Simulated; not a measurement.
# The vacancy V_O in ZnO (P6_3mc) at charge −1, part 2 of 2

One charge state (−1) of a vacancy in ZnO (P6_3mc), run in a cell of 72 host atoms with 1 O taken out.

Plane-wave PAW DFT, r2SCAN; relaxation and single points of a defect supercell at fixed charge in a uniform background.

So far: Set-up; Relaxing the atoms, r2SCAN.

### Step 2. Relaxing the atoms, r2SCAN (continued)

Level of this step: plane-wave PAW DFT, r2SCAN; relaxation of all atoms of a defect supercell at fixed charge in a uniform background; PAW set soft_1.

Step by step:

```
step  energy less that of the first step (eV)  largest force component (eV/Å)
   1                                   0.0000                          2.2312
   2                                  -1.7843                          1.2457
   3                                  -2.6358                          0.4757
   4                                  -2.6969                          0.1484
   5                                  -2.6981                          0.0967
   6                                  -2.7101                          0.0614
   7                                  -2.7124                          0.0169
   8                                  -2.7124                          0.0167
```

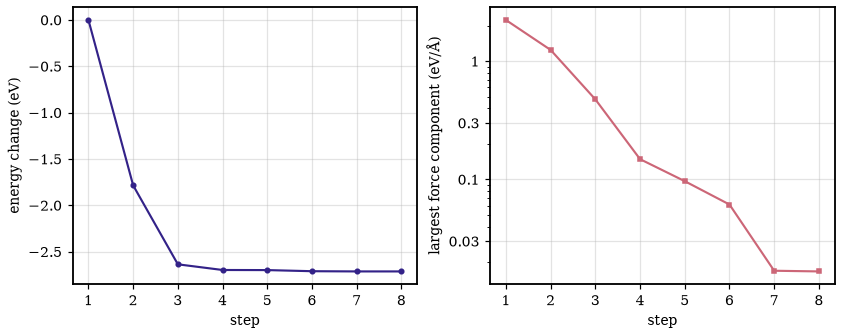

Energy and largest force along the relaxation.

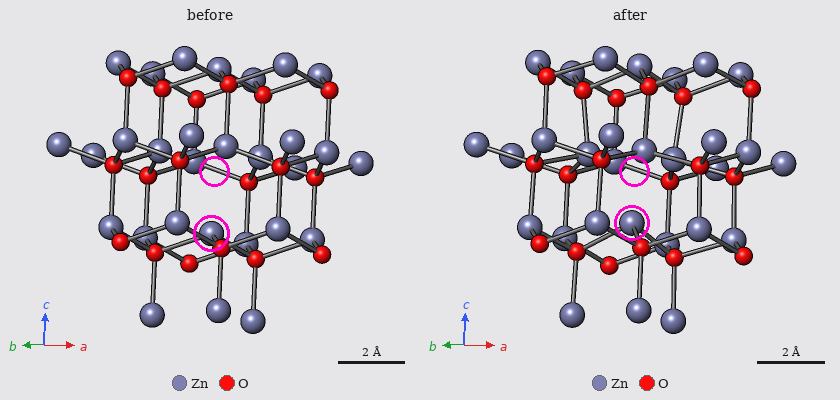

Before and after: the atoms that start within 5 Å of the centre. Zn33, which moves most, is ringed if it is among them. A ring with no atom in it marks the empty centre.

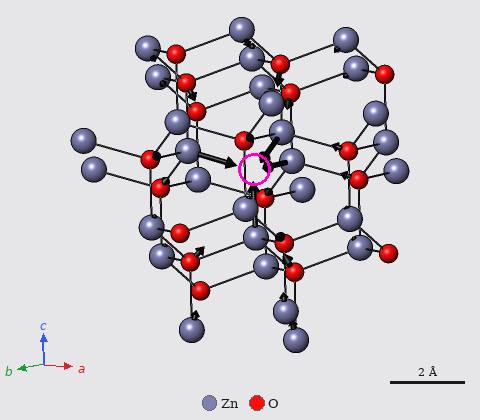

Displacements in the relaxation from the typed sites near the centre, exaggerated, the mean shift taken out; the longest in the cell stands for 0.35 Å. A ring marks the centre wherever it is empty.

The atoms that moved most (Å, from the sites as typed, ahead of the random displacement, the mean shift of all atoms taken out):

```
atom      dx      dy      dz  length
Zn33  -0.015  -0.010   0.353   0.354
Zn30  -0.011   0.288  -0.119   0.312
Zn37   0.255  -0.139  -0.102   0.308
Zn61  -0.257  -0.129  -0.099   0.304
 O59  -0.081  -0.042   0.081   0.123
 O32   0.003   0.046  -0.107   0.116
 O35   0.060  -0.033   0.075   0.102
 O28   0.001   0.072   0.069   0.100
```

The largest force component ends at 0.0167 eV/Å, within the tolerance of 0.02 eV/Å. The energy fell by 2.71 eV, counted from the randomly displaced start.

The atoms nearest to the centre after the run:

```
atom  distance (Å)
Zn33         1.565
Zn30         1.593
Zn37         1.604
Zn61         1.615
 O32         2.992
 O59         2.995
 O28         3.007
 O35         3.009
 O39         3.014
 O63         3.020
 O27         3.064
 O58         3.066
 O11         3.068
```

### Step 3. Single point

Defect states can disperse in a cell of this size, so the energy is taken again at a 2×2×2 shifted mesh, on the relaxed structure. This run also reports how far each state near the gap is spread, and the spin density at the nuclei.

The sampling is now a 2×2×2 shifted mesh.

qm1_M1.point/input.yaml reads:

```yaml
crystal:
  checkpoint: "../qm1_M1.relax.run"
  host: checkpoint
total_charge: -1
basis:
  ecutwfc: 500
  xc_grid: 2
hamiltonian:
  xc: r2scan
  pseudopotentials: { kind: paw, paw: { folder: soft_1 } }
kpoints:
  mp_grid: { grid: [2, 2, 2], shift: [0.5, 0.5, 0.5] }
magnetization:
  spin_polarized: true
  initial_magnetization: 1
  spin_locking: { lock_magnetization: hard }
scf:
  occupations: { method: fermi_dirac, width: 0.01 }
  max_iter: 100
output:
  forces: true
  eigenvalues: true
  charged_corrections:
    epsilon: [5.3, 5.3, 5.34]
    static_epsilon: [10.07, 10.07, 10.93]
    defect_position: [0.555556, 0.444444, 0.439946]
  eigenstates: { localisation: true }
  populations: true
  efg: {}
  band_densities: [{ bands: [v1, v1] }, { bands: [c1, c1] }]
  write_density: true
  write_potential: true
  volumetric_format: npy
  elf: true
checkpoint:
  read: "../qm1_M1.relax.run"
  write: "../qm1_M1.point.run"
  compress: false
  write_wavefunctions: false
  write_every: 100000
```

Launch:

```console
$ dft run input.yaml --threads 4 --pin off --max-ram 15073MiB --backend cpu --events-out ev --progress --plain --runs-dir out
```

Numbers of over 12 decimals in the logs are rounded to 6 here.

Output:

```text
[...]
crystal.checkpoint: the structure is that of <dir>, a `relax` run, at its step 8: its result, under r2scan at a charge of -1 e; 71 atoms read, 0 with a starting moment; crystal.structure_sha256 for this input is
[...]
Crystal: 71 atoms, lattice volume = 775.998 Å³
Basis set: ecut = 500 eV, 19669 PW (Γ), exchange–correlation on 144×144×150 points (8 copies of the dense FFT grid, shifted against one another)
Bands: 393, of which v1, the nominal top of the filled ones, is band 322 counted from 1 (321 counted from 0)
Symmetry: 1 space group operations
[...]
k-points: 4 of 8 (time reversal used)
[...]
Stability of the state it starts from, as read at its close in the collinear treatment: not read, because the mixer in use, unlike msr1, does not test its closes by its own steps (another_mixer); its run was given moments
Starting moments: Σ|m| = 1 μB on 71 of 71 sites; this step starts from the density that it was given
[...]
SCF iter  12: F=-139634.270263 eV  HF=-139634.270263 eV  |F-HF|=1.02e-8  |Δ(HF+E_count)|=   3.81e-9  Δρ=9.37e-7 (↑9.37e-7 ↓9.04e-7)  dr2=1.85e-8  dr2_τ=8.48e-11  dr2_m=1.82e-10  M=1.000 μB ∫|m|=1.038 μB  ethr=7.99e-12  ⟨swp⟩=7.5  Hψ=17614  notcnv=0
SCF 1 converged in 12 iterations: F = -139634.270263 eV  dr2 = 1.85e-8
[...]
this state was not tested for a lower state beside it, because the mixer in use, unlike msr1, does not test its closes by its own steps (another_mixer; see scf.mixing.algorithm and scf.lower_state_search)
SCF converged after 12 iterations
Magnetization: 1.0000 μB (322.0000 up, 321.0000 down)
Absolute magnetization: 1.0516 μB (∫|ρ↑−ρ↓|, with the PAW one-centre terms)
[...]
Per-site moments (μB) at R_I (Å): [(0.001799, 0.792047215605), (0.00171592, 0.790927), (0.010396, 0.793182), [... 68 left out ...]
Free energy (F): -139634.270263 eV
[...]
Internal energy: -139634.270263 eV  (E = F + TS)
E sigma→0 (E₀):  -139634.270263 eV
Fermi energy:    10.745025 (↑ 11.243559, ↓ 9.353987) eV
[...]
--- Forces (eV/Å), atoms counted from 1 ---
  atom   1  Zn    -0.01866102    -0.00417592    -0.07826062
  atom   2  Zn    -0.00403582     0.01672007    -0.02047096
  [... 25 atoms left out ...]
  atom  28  O     -0.05097134     0.00644372     0.08521169
  [... 1 atom left out ...]
  atom  30  Zn     0.05240209    -0.03632658     0.11180864
  [... 1 atom left out ...]
  atom  32  O      0.00351306    -0.01092344    -0.05227133
  atom  33  Zn     0.04197938     0.06967773    -0.08947921
  [... 1 atom left out ...]
  atom  35  O      0.03544752    -0.05723949     0.06639946
  [... 1 atom left out ...]
  atom  37  Zn    -0.09165179     0.00142952     0.04720069
  [... 1 atom left out ...]
  atom  39  O      0.05193962     0.00301442    -0.08111779
  [... 19 atoms left out ...]
  atom  59  O      0.01516132     0.02425709     0.03897626
  [... 1 atom left out ...]
  atom  61  Zn     0.07755494    -0.06155494    -0.00706035
  [... 1 atom left out ...]
  atom  63  O     -0.02000509     0.02504407    -0.10262714
  [... 8 atoms left out ...]
  max |Σ_I F_I| component: 2.73e-3 eV/Å
--- PAW observables at the nuclei: V_zz in 10²¹ V/m², potentials from the cell's mean, atoms counted from 1 ---
  [... 54 lines on atoms farther from the defect left out ...]
  atom  28  O  V_zz =    +2.181076   η = 0.5429   by run symmetry: allowed
            electrostatic potential = -625.272218 V   contact ρ = 2155.335718 e/Å³   contact ρ_s (e/Å³): all electrons +0.446319, valence +0.444586
  [... 2 lines on atoms farther from the defect left out ...]
  atom  30  Zn V_zz =    -0.629076   η = 0.6384   by run symmetry: allowed
[...]
atom  32  O  V_zz =    +1.770862   η = 0.5271   by run symmetry: allowed
[...]
atom  33  Zn V_zz =    +0.368212   η = 0.7944   by run symmetry: allowed
[...]
atom  35  O  V_zz =    +2.082021   η = 0.5262   by run symmetry: allowed
[...]
atom  37  Zn V_zz =    -0.538817   η = 0.4020   by run symmetry: allowed
[...]
atom  39  O  V_zz =    +1.819614   η = 0.4609   by run symmetry: allowed
[...]
atom  59  O  V_zz =    +2.126203   η = 0.5349   by run symmetry: allowed
[...]
atom  61  Zn V_zz =    -0.536290   η = 0.9730   by run symmetry: allowed
[...]
atom  63  O  V_zz =    +1.825615   η = 0.5156   by run symmetry: allowed
[...]
F Makov-Payne    = n/a  (the rows are of the electrons' constant alone; dft place-levels tells what screens the charge)
[...]
--- Band table (eV; the first three rows and the last of 8) ---
[...]
[... further k-points left out ...]
--- Löwdin populations: 71 sites ---
  site symbol       q [e]    m [muB]
     0     Zn     10.5305     0.0235
     1     Zn     10.5187     0.0174
  [... 25 atoms left out ...]
    27      O      7.3425     0.0113
  [... 1 atom left out ...]
    29     Zn     10.7660     0.0223
  [... 1 atom left out ...]
    31      O      7.3439     0.0101
    32     Zn     10.7652     0.0074
  [... 1 atom left out ...]
    34      O      7.3443     0.0114
  [... 1 atom left out ...]
    36     Zn     10.7539     0.0074
  [... 1 atom left out ...]
    38      O      7.3437     0.0098
  [... 19 atoms left out ...]
    58      O      7.3430     0.0112
  [... 1 atom left out ...]
    60     Zn     10.7620     0.0234
  [... 1 atom left out ...]
    62      O      7.3439     0.0101
  [... 8 atoms left out ...]
  spilling = 0.010007 (of n_electrons = 643.000000)
--- Band densities, each state counted as filled ---
  window                                       electrons  max residual (eV)  cut levels
  bands: [v1, v1]                    1.000000 + 1.000000             1.9e-4           0
  bands: [c1, c1]                    1.000000 + 1.000000             1.5e-4           0
```

Wall time 7.3 min (4 threads of Arm Neoverse V2, shared host); peak memory 7.5 GiB.

The column dr2 measures how far the density is from self-consistency, as an energy; F and HF (Harris–Foulkes) agree once it is small.

Under r2SCAN at a 2×2×2 shifted mesh the largest force component on this structure is 0.11 eV/Å, so it isn't at rest in these settings.

From eigenstates.tsv, first k-point; energies on the run's zero. The participation number counts the atoms that a state is spread over, of 71; bands count from 0.

```
spin  band  energy (eV)  occupation  participation  largest share on  share
down   315        7.726        1.00           53.0               O47   0.04
down   316        7.750        1.00           57.5               O16   0.03
down   317        7.786        1.00           52.9               O39   0.04
down   318        7.881        1.00           59.0               O54   0.03
down   319        7.963        1.00           46.8              Zn37   0.05
down   320        8.025        1.00           58.1              Zn30   0.03
down   321       10.961        0.00           62.0              Zn61   0.04
down   322       11.625        0.00           44.1              Zn37   0.06
down   323       11.718        0.00           44.8              Zn30   0.06
down   324       12.335        0.00           45.8              Zn61   0.06
down   325       12.503        0.00           47.4              Zn33   0.06
  up   316        7.734        1.00           57.6               O16   0.03
  up   317        7.768        1.00           53.1               O39   0.04
  up   318        7.864        1.00           59.2               O54   0.03
  up   319        7.936        1.00           43.1              Zn37   0.05
  up   320        8.003        1.00           61.6               O19   0.03
  up   321       10.904        1.00           61.0              Zn61   0.04
  up   322       11.585        0.00           44.5              Zn37   0.06
  up   323       11.671        0.00           44.9              Zn30   0.06
  up   324       12.281        0.00           44.5              Zn61   0.06
  up   325       12.458        0.00           48.8              Zn33   0.05
  up   326       12.560        0.00           46.8              Zn37   0.06
```

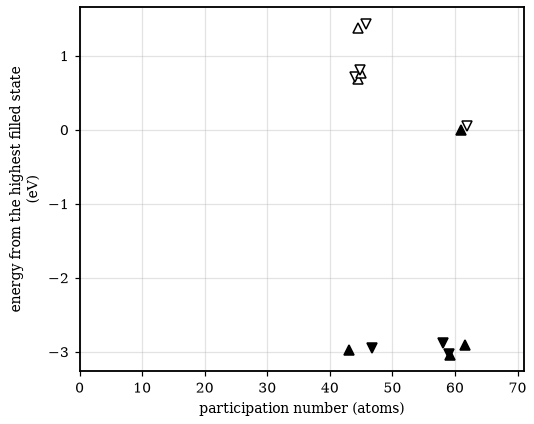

States next to the filling edge at the first k-point: energy against spread. Filled marks are occupied, open marks empty; triangles up and down are the spins.

Valence electrons by atom (Löwdin), nearest atoms first, with the excess over far atoms of the same element, which can also hold differences between inequivalent host sites (the log counts sites from 0):

```
atom  distance from the centre (Å)  electrons  excess
Zn33                          1.57     10.765   0.248
Zn30                          1.59     10.766   0.249
Zn37                          1.60     10.754   0.237
Zn61                          1.61     10.762   0.245
 O32                          2.99      7.344   0.005
 O59                          2.99      7.343   0.004
 O28                          3.01      7.343   0.003
 O35                          3.01      7.344   0.005
```

The atoms' spheres hold 0.40 of the 1 μB, none over 0.02 μB.

Isotropic hyperfine couplings from the contact spin densities (Fermi contact term with core polarisation, no dipolar part), the largest:

```
atom  isotope  distance from the centre (Å)  contact spin density (e/Å³)  A (MHz)
  O3      17O                          3.07                        0.683    -61.4
 O66      17O                          3.08                        0.680    -61.1
 O20      17O                          5.42                        0.679    -61.0
 O50      17O                          5.42                        0.631    -56.7
Zn61     67Zn                          1.61                         1.28     53.1
Zn30     67Zn                          1.59                         1.23     50.9
  O4      17O                          4.41                        0.564    -50.7
 O67      17O                          4.42                        0.549    -49.4
 O43      17O                          5.42                        0.540    -48.5
 O12      17O                          5.41                        0.533    -47.9
```

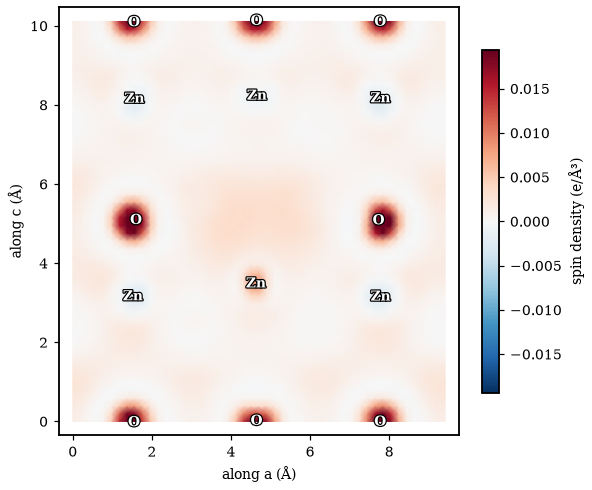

Spin density in the ac plane at fractional y = 0.444, through the centre, with atoms of Zn and O within 0.45 Å of it.

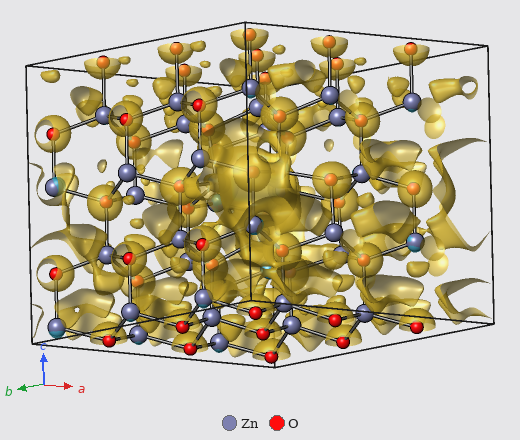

Surfaces of spin density = ±0.0018 e/Å³, which hold about 50 % of the integral of its size. The two colours are the two signs.

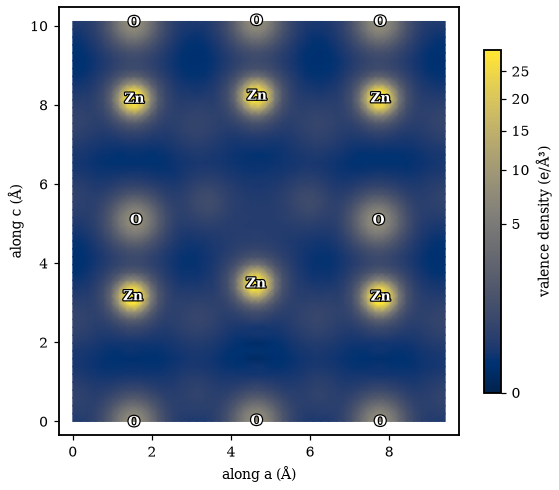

Valence density in the ac plane at fractional y = 0.444, through the centre, with atoms of Zn and O within 0.45 Å of it. It is the smooth field of the valence electrons, not physical close to the nuclei. The colour scale is stretched toward low values.

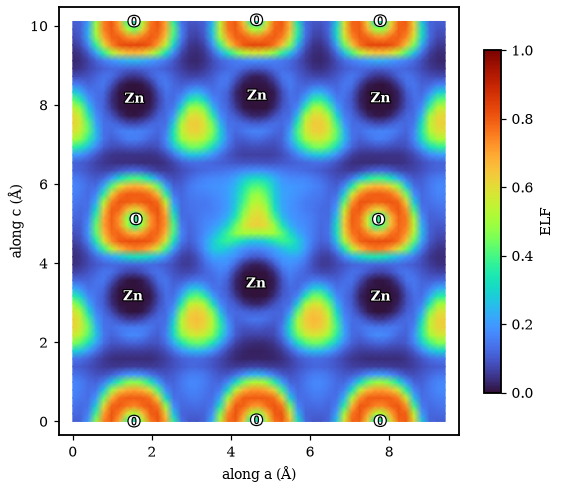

ELF in the ac plane at fractional y = 0.444, through the centre, with atoms of Zn and O within 0.45 Å of it. It is the smooth field of the valence electrons, not physical close to the nuclei.

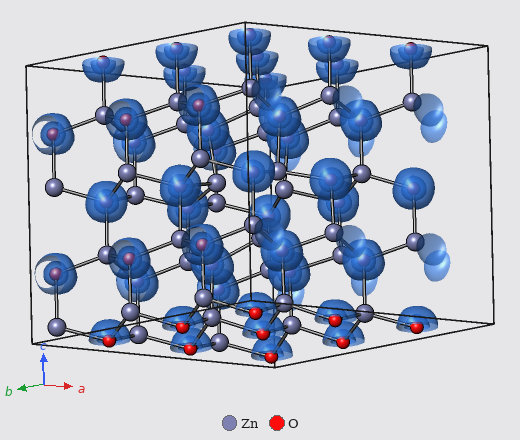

Surface of ELF = 0.76.

From the caveats of place-levels on the r2SCAN run of this state at a 2×2×2 shifted mesh, each cut to its opening words:

- charge −1 (1 μB): it parts from the run at its places by a charge that spreads by about 3.3 Å along one vector (1.4 Å or more is wide), by its potential at epsilon [5.3, 5.3, [...]
- charge −1 (1 μB): a band-filling correction moves a carrier to the host's band edge, which changes its energy by -1.187 eV
- charge −1 (1 μB): its alignment with the host at atomic sites is doubtful: the mean over the far sites moves by -0.0682 eV from their farther parts to their nearer, more than [...]
- charge −1 (1 μB): its displacements don't fall off away from the defect: farther atoms stand 0.031 Å off the host's places
- charge −1 (1 μB): its moments are held at its close (magnetization.spin_locking), by a field of 0.169 eV a Bohr magneton, and its energy and levels are of the state that this [...]
- charge −1 (1 μB): flagged: stability check not made

### Step 4. What came out

| Quantity | Value |
| --- | --- |
| charge | −1 |
| total moment | 1.00 μB, locked in the input |
| energy gained in the first finished relaxation of this state as set up | 2.71 eV, from the randomly displaced start |
| largest displacement from the ideal sites | 0.35 Å |
| atoms nearest to the centre | Zn 1.57, Zn 1.59, Zn 1.60, Zn 1.61, O 2.99, O 2.99, O 3.01, O 3.01, O 3.01, O 3.02 Å |
| states at the filling edge | highest filled above lowest empty |

At charge −1 the cell relaxes by 2.71 eV from its start (a figure that depends in part on that start) in its first finished relaxation; after the last one (r2SCAN) atoms stand up to 0.35 Å from the ideal sites. place-levels (r2SCAN) holds charge −1 at 1 μB, and puts (0/−1) at 1.40 eV (with band filling) above the valence top, with a gap of 1.36 eV. The energy fell by 2.712 eV from the randomly displaced start; against the sites as typed, Zn33 ends farthest off, by 0.35 Å, once the mean shift is taken out. Against a neutral run at the same places, place-levels reads the difference in charge as wide (3.30 Å where it is widest against the cell, wide from 1.41 Å); the carrier so read can be that of either run. Under r2SCAN at a 2×2×2 shifted mesh, the highest filled level lies above the lowest empty one, over k-points or spin channels, under a smearing of 0.01 eV. Under r2SCAN at a 2×2×2 shifted mesh, the place-levels run that reads this state adds a band-filling term of -1.19 eV, which it does where it finds carriers beyond a band edge of the host. Under r2SCAN the spin or a carrier reads as spread out; as far as it is, those hyperfine couplings shrink as the cell grows and aren't those of a centre alone. Keep in mind: r2SCAN makes the gap too small and tends to spread out bound carriers; force components of up to 0.11 eV/Å remain in a run at the final settings.

[Logs are printed without paths, hosts, clocks, repeated set-up lines and the standing remarks that a program may print on its own settings, such as how far it seeks lower states.]

[Hosts, paths, dates, database ids (printed as entryN), source tags and the programs' standing remarks are cut or masked in the printed files.]

[A defect's name tells the site on which it was built; relaxed atoms can leave that site.]

[For some hosts the program warned that the k-mesh of the response run may be too coarse for force constants and the static dielectric constant; such warnings are not shown here.]
